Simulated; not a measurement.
# Real and imaginary parts of ε for CsSnI₃

CsSnI₃, cubic, space group Pm3̄m (No. 221); a = 6.206 Å. The run used PBE, from independent transitions between the bands, on a mesh of 4 × 4 × 4 k-points, with Gaussian lines of 0.17 eV full width.

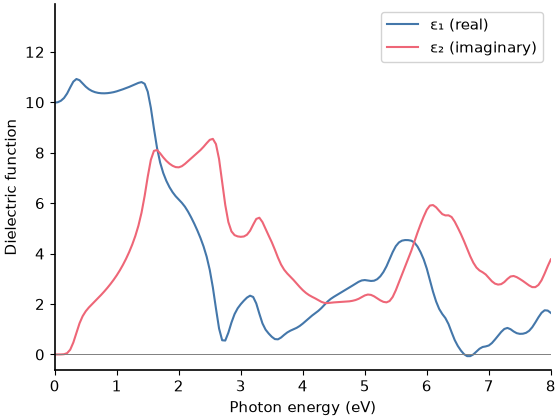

## Read from the plot

1. What refractive index does the plot give for light well below the gap?
2. At which photon energy is ε₂ largest?

## Answers

1. √9.99 = 3.16.
2. At 2.5 eV, though the peak at 1.6 eV comes close.

Weak waves in the curves can still stem from the k-mesh. Excitons are missing, so measured absorption is stronger near its onset. Local fields are left out too. PBE as a rule gives too small a gap, while the missing spin–orbit coupling, sizeable for I and Sn, as a rule widens it. As a pure bulk crystal this form is stable only at raised temperature.

Unless a measurement is named, the values are calculated.

The run (SCF and optical response, PBE, CsSnI3, 5 atoms, k-mesh 4×4×4, cutoff 420 eV, dense mesh 4×4×4) took 75 s on 4 threads of Intel Xeon at 2.50GHz (Skylake/Cascade Lake), shared host.
